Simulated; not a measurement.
# C₃H₅F₃: single points with varied inputs, part 2 of 2

Gaussian basis; the settings change from run to run. Earlier steps stand in the parts before.

## (7) PBE-QIDH/ANO-RCC-VTZP

Set apart from the defaults: charge +1, multiplicity 2, atoms shaken by 0.08 Å, high accuracy.

in.yaml

```yaml
crystal:
  periodic: [false, false, false]
  atoms:
    - {symbol: C, position_ang: [-0.992494, -0.341465, -0.550384]}
    - {symbol: C, position_ang: [0.020982, -0.186030, 0.454944]}
    - {symbol: F, position_ang: [-0.654431, 0.126101, 1.585482]}
    - {symbol: F, position_ang: [0.533385, -1.373157, 0.709870]}
    - {symbol: C, position_ang: [1.167511, 0.473834, 0.227693]}
    - {symbol: F, position_ang: [0.665484, 1.725329, -0.224210]}
    - {symbol: H, position_ang: [-1.979434, -0.937799, -0.291040]}
    - {symbol: H, position_ang: [-0.743389, -0.792591, -1.459185]}
    - {symbol: H, position_ang: [-1.432493, 0.630130, -0.841258]}
    - {symbol: H, position_ang: [1.707190, 0.177046, -0.817734]}
    - {symbol: H, position_ang: [1.806120, 0.571554, 0.846907]}
basis:
  gaussian: {orbitals: ANO-RCC-VTZP}
total_charge: 1
magnetization: {spin_polarized: true, initial_magnetization: 1}
hamiltonian: {xc: {name: PBE-QIDH}}
accuracy: high
```

Command:

```sh
> dft run in.yaml --threads 4 --pin off --events-out ev --progress --plain --max-ram 10444MiB
```

Output, shortened:

```text
Functional definition: PBE-QIDH
  name "PBE-QIDH"
  cite "Brémond, Sancho-García, Pérez-Jiménez & Adamo, J. Chem. Phys. 141, 031101 (2014) doi:10.1063/1.4890314"
  cite "Perdew, Burke & Ernzerhof, Phys. Rev. Lett. 77, 3865 (1996) doi:10.1103/PhysRevLett.77.3865"
[...]
4909 factors; integrals over basis functions are off by at most 3.2e-9 eV
[...]
mean field -11315.51942685 eV, -415.8376690020 hartree, gradient 5.5e-8 eV, S^2 0.762387; 2 other end points of the search recorded, 0 dependent functions left out
6 core orbitals not correlated: weight in the atoms' cores, before any rotation towards them, 1.000 or more for the frozen orbitals, at most 0.000 for the correlated occupied ones
reference -11315.51942913 eV, -415.8376690859 hartree; 19, 18 occupied and 225, 226 virtual orbitals, 4909 factors
second order -37.28350173 eV of doubles, -0.00000000 eV of singles
Total energy: -11327.94726304 eV, -416.2943835581 hartree
Relativity: scalar
```

Run time: 1.8 min. Hardware: 4 threads of Arm Neoverse V2, shared host; peak memory 2.7 GiB.

⟨S²⟩ 0.762.

## (8) RPA/pcseg-2

Options: charge -1, multiplicity 2, atoms shaken by 0.03 Å, a point charge of 2.00 e beside it.

in.yaml

```yaml
crystal:
  periodic: [false, false, false]
  atoms:
    - {symbol: C, position_ang: [-1.159044, -0.376103, -0.546393]}
    - {symbol: C, position_ang: [-0.025722, -0.241937, 0.525535]}
    - {symbol: F, position_ang: [-0.597410, 0.248640, 1.630132]}
    - {symbol: F, position_ang: [0.435144, -1.516995, 0.753026]}
    - {symbol: C, position_ang: [1.213971, 0.543734, 0.129197]}
    - {symbol: F, position_ang: [0.811003, 1.813357, -0.288756]}
    - {symbol: H, position_ang: [-2.022159, -1.034065, -0.185502]}
    - {symbol: H, position_ang: [-0.798070, -0.806865, -1.441137]}
    - {symbol: H, position_ang: [-1.444447, 0.671000, -0.783595]}
    - {symbol: H, position_ang: [1.762175, 0.114459, -0.720331]}
    - {symbol: H, position_ang: [1.864024, 0.617433, 0.963902]}
basis:
  gaussian: {orbitals: pcseg-2, point_charges: [{charge: 2.00, position_ang: [4.441, -0.308, -0.244]}]}
total_charge: -1
magnetization: {spin_polarized: true, initial_magnetization: 1}
hamiltonian: {xc: {name: HF}}
correlation: {method: rpa}
```

Same command.

Output, shortened:

```text
Functional definition: HF
  name "HF"
  cite "Fock, Z. Phys. 61, 126 (1930) doi:10.1007/BF01340294"
  parent pbe
[...]
1485 factors; integrals over basis functions are off by at most 8.4e-4 eV
[...]
a density is far from that of the atoms, so the factors are made again for it
1577 factors; integrals over basis functions are off by at most 7.8e-4 eV
[...]
mean field -11302.77701427 eV, -415.3693939768 hartree, gradient 4.7e-6 eV, S^2 0.750678; 1 other end points of the search recorded, 0 dependent functions left out
6 core orbitals not correlated: weight in the atoms' cores, before any rotation towards them, 1.000 or more for the frozen orbitals, at most 0.000 for the correlated occupied ones
reference -11302.77701427 eV, -415.3693939768 hartree; 20, 19 occupied and 224, 225 virtual orbitals, 1577 factors
Total energy: -11342.12898557 eV, -416.8155522485 hartree
```

Wall time 10 s (4 threads of Arm Neoverse V2, shared host); peak memory 0.73 GiB.

⟨S²⟩ 0.751.

## (9) wB97/def2-SVP

Options: finite nuclei, relativity set to none.

in.yaml

```yaml
crystal:
  periodic: [false, false, false]
  atoms:
    - {symbol: C, position_ang: [-1.109897, -0.367800, -0.565829]}
    - {symbol: C, position_ang: [-0.042070, -0.279795, 0.483825]}
    - {symbol: F, position_ang: [-0.578929, 0.208362, 1.636588]}
    - {symbol: F, position_ang: [0.434014, -1.527030, 0.777681]}
    - {symbol: C, position_ang: [1.170708, 0.554718, 0.120486]}
    - {symbol: F, position_ang: [0.779902, 1.816037, -0.255106]}
    - {symbol: H, position_ang: [-1.927745, -0.981686, -0.188602]}
    - {symbol: H, position_ang: [-0.707122, -0.820381, -1.472291]}
    - {symbol: H, position_ang: [-1.480929, 0.630025, -0.797374]}
    - {symbol: H, position_ang: [1.701491, 0.083871, -0.710760]}
    - {symbol: H, position_ang: [1.825778, 0.626778, 0.991982]}
basis:
  gaussian: {orbitals: def2-SVP, nuclear_model: gaussian}
hamiltonian: {xc: {name: wB97}, pseudopotentials: {relativity: none}}
output: {forces: true}
```

Same command.

Output, shortened:

```text
Functional definition: wB97
  name "wB97"
  cite "Chai & Head-Gordon, J. Chem. Phys. 128, 084106 (2008) doi:10.1063/1.2834918"
  cite "Becke, J. Chem. Phys. 107, 8554 (1997) doi:10.1063/1.475007"
[...]
  # The coefficients of nought are those of the uniform gas.
[...]
      + integral(e_c_pw_opposite_spin*poly(b97_u_opposite, 1, cos1, cos2, cos3, cos4))
1208 factors; their error is unknown
333 factors; integrals over basis functions are off by at most 1.4e-5 eV
[...]
mean field -11332.95748128 eV, -416.4785056826 hartree, gradient 2.1e-5 eV, S^2 0.000000; 0 other end points of the search recorded, 0 dependent functions left out
[...]
reference -11332.95747416 eV, -416.4785054210 hartree; 25, 25 occupied and 84, 84 virtual orbitals, 1208 factors
Total energy: -11332.95747416 eV, -416.4785054210 hartree
Atom 0 at    -1.109897    -0.367800    -0.565829 Å, force     0.119165     0.025579     0.078017 eV/Å
Atom 1 at    -0.042070    -0.279795     0.483825 Å, force     0.080894    -0.011854     0.088452 eV/Å
Atom 2 at    -0.578929     0.208362     1.636588 Å, force    -0.065525     0.103354     0.101217 eV/Å
Atom 3 at     0.434014    -1.527030     0.777681 Å, force     0.054629    -0.149888    -0.021209 eV/Å
Atom 4 at     1.170708     0.554718     0.120486 Å, force    -0.254290     0.215376    -0.044546 eV/Å
Atom 5 at     0.779902     1.816037    -0.255106 Å, force    -0.127717     0.092596    -0.052493 eV/Å
Atom 6 at    -1.927745    -0.981686    -0.188602 Å, force    -0.256203    -0.198260     0.131060 eV/Å
Atom 7 at    -0.707122    -0.820381    -1.472291 Å, force     0.127444    -0.148369    -0.287727 eV/Å
Atom 8 at    -1.480929     0.630025    -0.797374 Å, force    -0.089551     0.335502    -0.052929 eV/Å
Atom 9 at     1.701491     0.083871    -0.710760 Å, force     0.193791    -0.215116    -0.249845 eV/Å
Atom 10 at     1.825778     0.626778     0.991982 Å, force     0.217362    -0.048921     0.310004 eV/Å
Dipole moment:     0.067946    -0.114302    -0.306934 e Å
```

It took 2.6 s on 4 threads of Arm Neoverse V2, shared host; peak memory 0.52 GiB.

Largest force 0.382 eV/Å, dipole 1.61 D.

## (10) RPBE/def2-TZVP

Set apart from the defaults: D4 dispersion, high accuracy.

in.yaml: that of step 9 with these lines changed.

```diff
@@ -15,4 +15,5 @@
 basis:
-  gaussian: {orbitals: def2-SVP, nuclear_model: gaussian}
-hamiltonian: {xc: {name: wB97}, pseudopotentials: {relativity: none}}
+  gaussian: {orbitals: def2-TZVP}
+hamiltonian: {xc: {name: RPBE}, dispersion: d4}
+accuracy: high
 output: {forces: true}
```

Same command.

Output, shortened:

```text
Functional definition: RPBE
  name "RPBE"
  cite "Hammer, Hansen & Nørskov, Phys. Rev. B 59, 7413 (1999) doi:10.1103/PhysRevB.59.7413"
  cite "Perdew, Burke & Ernzerhof, Phys. Rev. Lett. 77, 3865 (1996) doi:10.1103/PhysRevLett.77.3865"
[...]
3957 factors; integrals over basis functions are off by at most 5.3e-9 eV
[...]
mean field -11347.19997034 eV, -417.0019075017 hartree, gradient 4.5e-8 eV, S^2 0.000000; 0 other end points of the search recorded, 0 dependent functions left out
[...]
reference -11347.19997366 eV, -417.0019076235 hartree; 25, 25 occupied and 191, 191 virtual orbitals, 3957 factors
Total energy: -11347.93977327 eV, -417.0290947577 hartree
Atom 0 at    -1.109897    -0.367800    -0.565829 Å, force    -0.167101     0.002940    -0.196595 eV/Å
Atom 1 at    -0.042070    -0.279795     0.483825 Å, force     0.015697     0.221669    -0.509222 eV/Å
Atom 2 at    -0.578929     0.208362     1.636588 Å, force    -0.461986     0.454701     0.920539 eV/Å
Atom 3 at     0.434014    -1.527030     0.777681 Å, force     0.391916    -1.056517     0.199984 eV/Å
Atom 4 at     1.170708     0.554718     0.120486 Å, force     0.323542    -0.372340     0.060115 eV/Å
Atom 5 at     0.779902     1.816037    -0.255106 Å, force    -0.240721     0.926152    -0.270791 eV/Å
Atom 6 at    -1.927745    -0.981686    -0.188602 Å, force    -0.205230    -0.144611     0.073659 eV/Å
Atom 7 at    -0.707122    -0.820381    -1.472291 Å, force     0.081998    -0.100049    -0.224581 eV/Å
Atom 8 at    -1.480929     0.630025    -0.797374 Å, force    -0.096120     0.220018    -0.069496 eV/Å
Atom 9 at     1.701491     0.083871    -0.710760 Å, force     0.159579    -0.143043    -0.216861 eV/Å
Atom 10 at     1.825778     0.626778     0.991982 Å, force     0.198425    -0.008919     0.233248 eV/Å
Dipole moment:     0.052114    -0.104369    -0.294274 e Å
```

Wall time 9.5 s (4 threads of Arm Neoverse V2, shared host); peak memory 1.2 GiB.

Largest force 1.144 eV/Å, dipole 1.52 D.

## (11) The runs in one table

| level | charge | multiplicity | geometry | functions | energy (eV) | time |
| --- | --- | --- | --- | --- | --- | --- |
| B2GP-PLYP/aug-pcseg-2 | 0 | 1 | relaxed | 391 | -11338.755 | 40 s |
| B97/def2-TZVPD | 0 | 1 | relaxed | 276 | -11344.490 | 42 s |
| r2SCANh/STO-3G | 0 | 1 | relaxed | 35 | -11181.950 | 0.75 s |
| wB97/def2-TZVP | 0 | 3 | relaxed | 216 | -11337.245 | 31 s |
| r2SCANh/def2-SVPD | 0 | 1 | scaled | 169 | -11326.397 | 3.2 s |
| PBE-QIDH/ANO-RCC-VTZP | 1 | 2 | shaken | 250 | -11327.947 | 1.8 min |
| RPA/pcseg-2 | -1 | 2 | shaken, point charge | 250 | -11342.129 | 10 s |
| wB97/def2-SVP | 0 | 1 | relaxed | 109 | -11332.957 | 2.6 s |
| RPBE/def2-TZVP | 0 | 1 | relaxed | 216 | -11347.940 | 9.5 s |

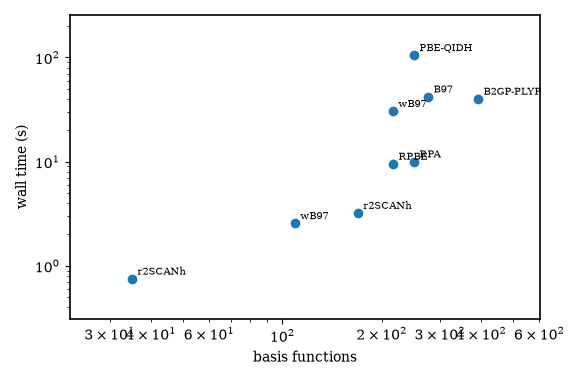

Wall time against the number of basis functions (shared host).

## (12) Summary of results

This closing draws on all 2 parts.

| quantity | value |
| --- | --- |
| runs | 9 |
| quickest | r2SCANh/STO-3G, 0.75 s |
| slowest | PBE-QIDH/ANO-RCC-VTZP, 1.8 min |
| spread of total energies, same state and geometry | 166.0 eV |
| dipole, same state and geometry | 1.52 to 1.74 D |

In words: Run time spans a factor of 140, from r2SCANh/STO-3G to PBE-QIDH/ANO-RCC-VTZP. The jobs differ in tasks and options as well as level. The totals spread over 166 eV; they can't be compared across methods or bases. At the PBE0-D4/def2-TZVP geometry and in the same state, runs without warnings or point charges leave forces up to 1.14 eV/Å (RPBE/def2-TZVP), against 4.5 eV/Å where the atoms were moved. At that geometry and state the dipole changes by 14 % between the lowest and highest value.
